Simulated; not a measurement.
# ZrO2 (P2_1/c): the host for defect calculations

Before any defect goes in: ZrO2 (P2_1/c) at rest, and how it screens a charge.

Method: plane-wave PAW DFT, PBEsol; relaxation of the host's cell and atoms; PAW set soft_1, in the first sound run; inputs show where later runs differ.

## 1. The structure

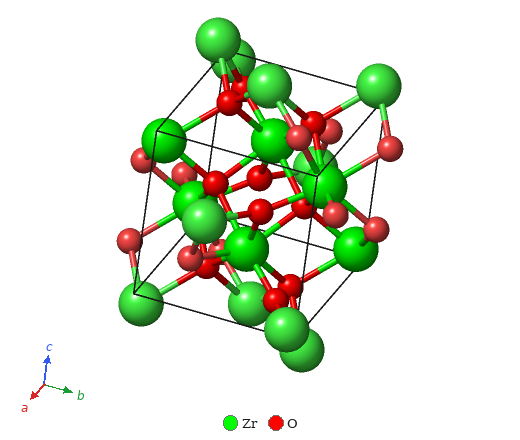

The cell as given, from a free direction (zirconium green, oxygen red). Some periodic images of atoms are drawn too.

## 2. Host cell relaxation

Cell and atoms are relaxed together, until forces and stress fall under their thresholds.

Input file cell/input.yaml:

```yaml
crystal:
  lattice:
    - [5.1539878, 0.0, 0.0]
    - [0.0, 5.2281087, 0.0]
    - [-0.873866, 0.0, 5.2575678]
  atoms:
    - { symbol: Zr, position: [0.72369083, 0.95785343, 0.79040241] }
    - { symbol: Zr, position: [0.72369083, 0.54214657, 0.29040241] }
    - { symbol: Zr, position: [0.27630917, 0.45785343, 0.70959759] }
    - { symbol: Zr, position: [0.27630917, 0.04214657, 0.20959759] }
    - { symbol: O, position: [0.0692086, 0.16628806, 0.84382813] }
    - { symbol: O, position: [0.0692086, 0.33371194, 0.34382813] }
    - { symbol: O, position: [0.55069697, 0.25742044, 0.02139567] }
    - { symbol: O, position: [0.44930303, 0.75742044, 0.47860433] }
    - { symbol: O, position: [0.55069697, 0.24257956, 0.52139567] }
    - { symbol: O, position: [0.44930303, 0.74257956, 0.97860433] }
    - { symbol: O, position: [0.9307914, 0.66628806, 0.65617187] }
    - { symbol: O, position: [0.9307914, 0.83371194, 0.15617187] }
basis:
  ecutwfc: 420
  xc_grid: 2
hamiltonian:
  xc: pbesol
  pseudopotentials: { kind: paw, paw: { folder: soft_1 }, xc_functional: pbe }
kpoints:
  mp_grid: { grid: [6, 6, 5] }
scf:
  occupations: { method: fixed }
  max_iter: 100
relax:
  f_tol: 0.005
  max_steps: 60
  cell: {}
output:
  forces: true
  stress: true
checkpoint:
  write: "../cell.run"
  compress: false
  write_wavefunctions: false
  write_every: 100000
```

On the command line:

```sh
dft run input.yaml --threads 32 --pin off --max-ram 84787MiB --backend cuda --events-out ev --progress --plain --runs-dir out --max-vram 78GiB
```

Numbers of over 12 decimals in the logs are rounded to 6 here.

Output:

```text
[... repeated set-up lines and file paths are left out, and long positions are rounded to six places ...]
Engine: dft, aarch64-unknown-linux-gnu
Pseudopotentials: kind: paw
Pseudopotential: Zr, paw, valence charge 12, recommended cutoff 420 eV (normal), soft_1/Zr.paw
Pseudopotential: O, paw, valence charge 6, recommended cutoff 420 eV (normal), soft_1/O.paw
Functional definition: PBEsol
  exchange = pbesol_x
  correlation = pbesol_c
[...]
Crystal: 12 atoms, lattice volume = 141.668 Å³
Basis set: ecut = 420 eV, 2769 PW (Γ), exchange–correlation on 72×72×72 points (8 copies of the dense FFT grid, shifted against one another)
Bands: 60, of which v1, the nominal top of the filled ones, is band 48 counted from 1 (47 counted from 0)
Symmetry: 4 space group operations
Space group: P21/c (ITA 14), of the structure as read, at distance tolerance 5.2e-5 Å
k-points: 64 of 180
Non-local potential: Zr, projectors of the file, l = 0: 3, l = 1: 2, l = 2: 2, l = 3: 1
Non-local potential: O, projectors of the file, l = 0: 2, l = 1: 2, l = 2: 1
PAW form: soft (Blöchl's): semilocal exchange-correlation on the pseudo side does not see the compensation charge
PAW frozen core: Zr, regenerated for the run's functional, and the local potential with it (the file was generated under x = pbe(κ = 0.804, μ = 0.219515), c = pbe(β = 0.066725))
PAW frozen core: O, regenerated for the run's functional, and the local potential with it (the file was generated under x = pbe(κ = 0.804, μ = 0.219515), c = pbe(β = 0.066725))
PAW one-centre angular grid: Zr, 590 points (default); XC on 64 Gauss nodes
PAW one-centre angular grid: O, 110 points (default); XC on 64 Gauss nodes
Initial density: superposition of atomic densities (chi_scale 0.1, normalization cell, long waves kept (reshape's long-wave potential 0.02 eV rms))
Initial wavefunctions: pseudopotential atomic-orbital guess
[...]
Functional: x = pbesol(κ = 0.804, μ = 0.123457), c = pbesol(β = 0.046)
SCF iter   1: F=—  HF=-21023.572577 eV  |Δ(HF+E_count)|=         —  Δρ=5.12e-2  dr2=3.32e0  Hψ=12854
preconditioner: auto → Resta (q_TF=auto, 2.557 Å⁻¹)  ε∞=4.1  [insulator: Δε(μ)=3.447 eV  Ē_g=16.698 eV  n_scr=34 (ndim 8)  ℏωp=29.3 eV  f_vac=0.000  ε∞_Penn≈4.1]
SCF iter   2: F=—  HF=-21023.315486 eV  |Δ(HF+E_count)|=   2.57e-1  Δρ=3.02e-2  dr2=1.10e0  Hψ=4496
SCF iter   3: F=—  HF=-21023.238247 eV  |Δ(HF+E_count)|=   7.72e-2  Δρ=1.38e-2  dr2=2.76e-1  Hψ=5095
automatic band count: iteration 3 solves 56 bands in place of 60: the levels show a gap, and the empty bands left out lie too high to hold charge; the band table lists the bands solved (type scf.n_extra_bands for more)
[...]
SCF 1 converged in 9 iterations: F = -21023.195216 eV  dr2 = 3.51e-8
  greatest PAW one-centre occupation: 0.996 electrons in one spin orbital (limit 2), on the Zr atom at site 2 (counted from 0), in its partial waves of l = 0
relax step   1: F+E_penalty+E_count = -21023.19521624 eV  Δ(F+E_penalty+E_count) = +0.000e0 eV  max|allowed force component| = 6.885e-2 eV/Å  Δτ_max = 0.0000 Å  P = -3.245 GPa  Ω = 141.668 Å³  (9 SCF iters, dr2 threshold 1.00e-7 eV, accepted)
[... the SCF cycles and remarks between the steps are left out from here to the last step ...]
relax step   2: F+E_penalty+E_count = -21023.22150219 eV  Δ(F+E_penalty+E_count) = -2.629e-2 eV  max|allowed force component| = 4.329e-2 eV/Å  Δτ_max = 0.0075 Å  P = +0.820 GPa  Ω = 139.136 Å³  energy of the carried Pulay correction = +6.635e-3 eV  (6 SCF iters, dr2 threshold 1.20e-6 eV, accepted)
relax step   8: F+E_penalty+E_count = -21023.21772392 eV  Δ(F+E_penalty+E_count) = -1.603e-4 eV  max|allowed force component| = 9.122e-4 eV/Å  Δτ_max = 0.0022 Å  P = -0.003 GPa  Ω = 139.538 Å³  energy of the carried Pulay correction = +1.378e-4 eV  (5 SCF iters, dr2 threshold 2.41e-8 eV, accepted)
[...]
iter 1 solved again at ethr=1.64e-8 eV; its pass at ethr=3.10e-3 eV (dr2=1.57e-5 eV) is discarded
SCF iter   1: F=—  HF=-21023.217613 eV  |Δ(HF+E_count)|=         —  Δρ=3.72e-6  dr2=5.83e-9  Hψ=24512
[...]
SCF iter   2: F=—  HF=-21023.217598 eV  |Δ(HF+E_count)|=   1.48e-5  Δρ=1.86e-6  dr2=1.31e-9  Hψ=7814
SCF iter   3: F=—  HF=-21023.217598 eV  |Δ(HF+E_count)|=  8.66e-10  Δρ=9.58e-7  dr2=4.03e-10  Hψ=4615
SCF iter   4: F=-21023.217598 eV  HF=-21023.217598 eV  |Δ(HF+E_count)|=  4.47e-10  Δρ=2.96e-7  dr2=9.32e-11  Hψ=20396
SCF 9 converged in 4 iterations: F = -21023.217598 eV  dr2 = 9.32e-11
relax step   9: F+E_penalty+E_count = -21023.21759774 eV  Δ(F+E_penalty+E_count) = +1.262e-4 eV  max|allowed force component| = 9.071e-4 eV/Å  Δτ_max = 0.0000 Å  P = -0.004 GPa  Ω = 139.538 Å³  stress off target by 9.27e-3 GPa  SCF on the basis re-selected at this cell (its energy is not comparable with the rows above)  (4 SCF iters)
basis re-selected at this cell: Δ(F+E_penalty+E_count) = +1.262e-4 eV, ΔP = -0.001 GPa vs the last step (what re-selecting the basis moved, of the pressure what is left beyond the Pulay correction that the steps carried, after the strain that the cell walked [...]
SCF converged after 4 iterations
Free energy (F): -21023.217598 eV
Harris-Foulkes:  -21023.217598 eV  (|F-HF|=2.55e-11)
Internal energy: -21023.217598 eV  (E = F + TS)
E sigma→0 (E₀):  -21023.217598 eV
Fermi energy:    10.443520 eV
--- Per-component energies (eV) ---
  E_band       = -364.934221
  E_kinetic    = 2618.861253
  E_local      = -4937.108270  (includes V_loc(G=0)·N_el)
  E_nonlocal   = 714.969085
  E_hartree    = 1713.916935
  E_xc         = -1187.478902
  E_vxc        = -1464.820974  (∫ρ·V_xc dr)
  E_paw        = -12892.315557  (= ΣΔE_a)
  E_vpaw       = -724.675332  (= ΣTr[D̂ρ^β])
  E_aug_tail   = 0.006124  (compensation charges beyond the density's cutoff)
  E_ewald      = -7055.013453
  E_core_change = 0.945187  (= ΣΔE_core)
  E_smearing   = -0.000000  (= −TS)
  E_closure    = -0.000000  (closes the sum)
  Σ components = -21023.217598   (vs F -21023.217598, Δ=0.00e0)
--- Forces (eV/Å), atoms counted from 1 ---
  atom   1  Zr    -0.00000920     0.00000145     0.00003324
  atom   2  Zr    -0.00000920    -0.00000145     0.00003324
  atom   3  Zr     0.00000920     0.00000145    -0.00003324
  atom   4  Zr     0.00000920    -0.00000145    -0.00003324
  atom   5  O      0.00090714     0.00055178    -0.00005568
  atom   6  O      0.00090714    -0.00055178    -0.00005568
  [... 6 more lines of this table ...]
  max |Σ_I F_I| component: 1.08e-19 eV/Å
--- Stress (GPa, compression-positive) ---
       -0.004548       0.000000       0.001149
        0.000000       0.002452       0.000000
        0.001149       0.000000      -0.008989
  P = ⅓ Tr σ = -0.0037 GPa (-0.037 kbar)
--- Band table (eV; the first three rows and the last of 64) ---
  k-point 0: bands = ["-36.8815", "-36.8138", "-36.8059", "-36.8037", "-15.6209", "-15.5577", "-15.5555", "-15.1895", "-15.0957", [... rest cut ...]
  k-point 1: bands = ["-36.8747", "-36.8187", "-36.8060", "-36.8055", "-15.5845", "-15.5185", "-15.4929", "-15.2361", "-15.1607", [... rest cut ...]
--- Relaxed structure (7 steps of the walk, 7 accepted, 2 SCFs on fresh bases) ---
  F+E_penalty+E_count = -21023.21759774 eV   max|allowed force component| = 9.071e-4 eV/Å   (the final SCF, on the basis selected at the relaxed cell)
  cell:  # Å, volume = 139.5383 Å³
    - [5.127908, 7.896461396187345e-19, -0.0071125]
    - [8.010022554694678e-19, 5.211228, 5.831122196204252e-18]
    - [-0.876700, 5.730093496267719e-18, 5.222932]
  atoms:
    - { symbol: Zr, position: [0.722848, 0.956728, 0.790526] }
    - { symbol: Zr, position: [0.722848, 0.543272, 0.290526] }
    - { symbol: Zr, position: [0.277152, 0.456728, 0.709474] }
    - { symbol: Zr, position: [0.277152, 0.043272, 0.209474] }
    - { symbol: O, position: [0.069978, 0.163525, 0.841347] }
    - { symbol: O, position: [0.069978, 0.336475, 0.341347] }
  [... 6 more lines of this table ...]
```

It took 8.6 s on 1 × NVIDIA GB200 with 32 threads of Arm Neoverse V2, shared host; peak memory 0.92 GiB; 25 s of CPU time.

The steps of the relaxation:

```tsv
step	energy less that of the first step (eV)	largest force component (eV/Å)	pressure (GPa)	volume (Å³)
1	0.0000	0.0688	-3.25	141.67
2	-0.0263	0.0433	0.82	139.14
3	-0.0268	0.0229	0.04	139.65
4	-0.0269	0.0143	-0.04	139.69
5	-0.0272	0.0073	-0.01	139.64
6	-0.0274	0.0029	0.01	139.59
7	-0.0223	0.0029	-0.06	139.59
8	-0.0225	0.0009	0.00	139.54
9*	-0.0224	0.0009	0.00	139.54
```

Relaxation steps marked * repeat the geometry before them on a plane-wave basis chosen anew for their cell, so energy and pressure can jump there. The log counts 2 steps on a newly chosen plane-wave basis, not all of them marked here; energy and pressure can jump at such steps.

Forces are held to the 4 operations that the run works with; a distortion that breaks them can't arise in this run.

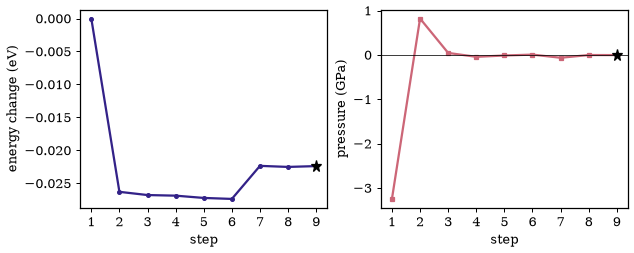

Energy and pressure along the relaxation. Stars mark steps on a basis chosen anew.

```tsv
cell as run	before	after	change
a (Å)	5.154	5.128	-0.5 %
b (Å)	5.228	5.211	-0.3 %
c (Å)	5.330	5.296	-0.6 %
β (°)	99.44	99.61	+0.2 %
volume (Å³/atom)	11.81	11.63	-1.5 %
```

The atoms that moved most (Å, as changes of fractional coordinates times the final cell):

```tsv
atom	dx	dy	dz	length
O12	-0.006	0.014	0.013	0.020
O6	0.006	0.014	-0.013	0.020
O11	-0.006	-0.014	0.013	0.020
O5	0.006	-0.014	-0.013	0.020
Zr2	-0.004	0.006	0.001	0.007
Zr1	-0.004	-0.006	0.001	0.007
Zr4	0.004	0.006	-0.001	0.007
Zr3	0.004	-0.006	-0.001	0.007
```

This step gave:

* pressure: -0.003695 GPa

The relaxation ends with a largest force component of 9.1e-4 eV/Å and a pressure of 0.00 GPa.

## 3. Dielectric tensors of the host

The response to a uniform electric field gives the electronic dielectric tensor.

This step: plane-wave PAW DFPT, PBEsol; dielectric tensors, Born charges and zone-centre modes of the host; PAW set soft_1.

Input file eps/input.yaml:

```yaml
crystal:
  lattice:
    - [5.1279083163, 0.0, -0.0071125001]
    - [0.0, 5.2112279209, 0.0]
    - [-0.8766996267, 0.0, 5.2229316043]
  atoms:
    - { symbol: Zr, position: [0.7228482262, 0.956728372, 0.7905263313] }
    - { symbol: Zr, position: [0.7228482262, 0.543271628, 0.2905263313] }
    - { symbol: Zr, position: [0.2771517738, 0.456728372, 0.7094736687] }
    - { symbol: Zr, position: [0.2771517738, 0.043271628, 0.2094736687] }
    - { symbol: O, position: [0.0699781314, 0.1635245298, 0.8413470271] }
    - { symbol: O, position: [0.0699781314, 0.3364754702, 0.3413470271] }
    - { symbol: O, position: [0.5513387855, 0.2577180443, 0.0204873365] }
    - { symbol: O, position: [0.4486612145, 0.7577180443, 0.4795126635] }
    - { symbol: O, position: [0.5513387855, 0.2422819557, 0.5204873365] }
    - { symbol: O, position: [0.4486612145, 0.7422819557, 0.9795126635] }
    - { symbol: O, position: [0.9300218686, 0.6635245298, 0.6586529729] }
    - { symbol: O, position: [0.9300218686, 0.8364754702, 0.1586529729] }
basis:
  ecutwfc: 420
hamiltonian:
  xc: pbesol
  pseudopotentials: { kind: paw, paw: { folder: soft_1 }, xc_functional: pbe }
kpoints:
  mp_grid: { grid: [5, 5, 5] }
scf:
  occupations: { method: fixed }
  max_iter: 100
phonons:
  method: dfpt
  dielectric: true
  rigid_motions: translations
```

Output:

```text
[...]
Crystal: 12 atoms, lattice volume = 139.538 Å³
Basis set: ecut = 420 eV, 2735 PW (Γ), exchange–correlation on 72×72×72 points (8 copies of the dense FFT grid, shifted against one another)
Bands: 60, of which v1, the nominal top of the filled ones, is band 48 counted from 1 (47 counted from 0)
Symmetry: 4 space group operations
k-points: 63 of 125 (irreducible under 1 space group operation, time reversal used)
[...]
SCF iter   1: F=—  HF=-21023.643651 eV  |Δ(HF+E_count)|=         —  Δρ=5.20e-2  dr2=3.43e0  Hψ=12273
[...]
SCF iter   2: F=—  HF=-21023.354011 eV  |Δ(HF+E_count)|=   2.90e-1  Δρ=3.06e-2  dr2=1.13e0  Hψ=4608
[...]
SCF iter  11: F=-21023.217618 eV  HF=-21023.217618 eV  |Δ(HF+E_count)|=  6.84e-10  Δρ=1.97e-7  dr2=5.66e-11  Hψ=23947
SCF 1 converged in 11 iterations: F = -21023.217618 eV  dr2 = 5.66e-11
[...]
the response reads at least the filled bands of the reference SCF and the lowest empty band at each k-point, and that SCF's band table does not vouch for those bands. The notice of the band table in this run's record says why
[...]
NSCF: frozen V_eff on 1 k-points
[...]
NSCF: frozen V_eff on 39 k-points, pencils in batches of 32, up to order 240
[...]
DFPT response loops at q = (0, 0, 0) (fractional): preconditioner auto → Resta (q_TF=auto, 2.563 Å⁻¹)  ε∞=4.1 (no band partly filled); β = 1.00, the filter's whole step (`scf.mixing.beta` (0.50) is not read by the response loops at its default; [...]
[...]
DFPT response loops at Γ: preconditioner auto → Resta (q_TF=auto, 2.563 Å⁻¹)  ε∞=4.1 (no band partly filled); β = 1.00, the filter's whole step (`scf.mixing.beta` (0.50) is not read by the response loops at its default; [...]
── the response to a field inside a basis, on 6×6×6 k-points: an SCF that follows is theirs, and a resumed run solves both again ──
[...]
SCF 1 converged in 5 iterations: F = -21023.002618 eV  dr2 = 3.06e-8
[...]
SCF converged after 11 iterations
[...]
296.27      1             2.9694
        307.36      1             0.0000
        308.48      1            71.9658
        312.73      1             0.0000
        324.38      1             0.0000
        337.52      1             0.0000
        340.78      1            30.3565
        348.62      1            55.1999
        375.43      1             0.0000
        377.34      1             0.0000
        390.24      1            52.0718
        404.15      1            30.2893
        458.99      1             0.0000
        467.56      1            18.4956
        475.21      1            30.8649
        479.77      1             0.0000
        525.21      1             0.0000
        536.05      1             0.0000
        560.89      1            14.4302
        591.76      1             0.0000
        617.77      1             0.0000
        625.98      1             0.1253
        703.25      1            18.1510
        736.10      1             0.0000
  optical modes at Γ + LO–TO along q̂ = [1.0000, 0.0000, 0.0000]:
      ω (cm⁻¹)  modes    IR ((D/Å)²/amu)
        106.77      1             0.0000
        167.86      1             0.0000
        174.00      1             0.0000
        175.19      1             0.0654
        183.06      1             0.0000
        219.49      1             0.0000
        233.70      1             6.0832
        238.28      1             0.0081
        249.10      1            19.3788
        296.80      1             0.4778
        307.36      1             0.0000
        312.73      1             0.0000
        324.38      1             0.0000
        337.52      1             0.0000
        340.78      1            30.3565
        348.40      1            50.7268
[...]
optical modes at Γ + LO–TO along q̂ = [0.0000, 1.0000, 0.0000]:
      ω (cm⁻¹)  modes    IR ((D/Å)²/amu)
[...]
optical modes at Γ + LO–TO along q̂ = [0.0000, 0.0000, 1.0000]:
      ω (cm⁻¹)  modes    IR ((D/Å)²/amu)
[...]
467.56      1            18.4956
        471.48      1            29.4439
        479.77      1             0.0000
        525.21      1             0.0000
        536.05      1             0.0000
        560.89      1            14.4302
        591.76      1             0.0000
        617.77      1             0.0000
        625.98      1             0.1253
        654.51      1            90.1969
        706.80      1            24.6418
        736.10      1             0.0000
```

Elapsed: 21 s, on 1 × NVIDIA GB200 with 32 threads; peak memory 3.2 GiB; 2.3 min of CPU time.

Electronic dielectric tensor:

```
5.40 0.00 0.17
0.00 5.46 0.00
0.17 0.00 5.07
```

Static dielectric tensor:

```
23.33  0.00  1.23
 0.00 21.49  0.00
 1.23  0.00 17.10
```

The principal values of the electronic dielectric tensor are 5.00, 5.46 and 5.47. The principal values of the static dielectric tensor are 16.87, 21.49 and 23.57.

[end of part 1 of 2]

[Logs are printed without paths, hosts, clocks, repeated set-up lines and the standing remarks that a program may print on its own settings, such as how far it seeks lower states.]

[Hosts, paths, dates, database ids (printed as entryN), source tags and the programs' standing remarks are cut or masked in the printed files.]

[Runs of the host that timed out are not shown.]

[For some hosts the program warned that the k-mesh of the response run may be too coarse for force constants and the static dielectric constant; such warnings are not always shown.]
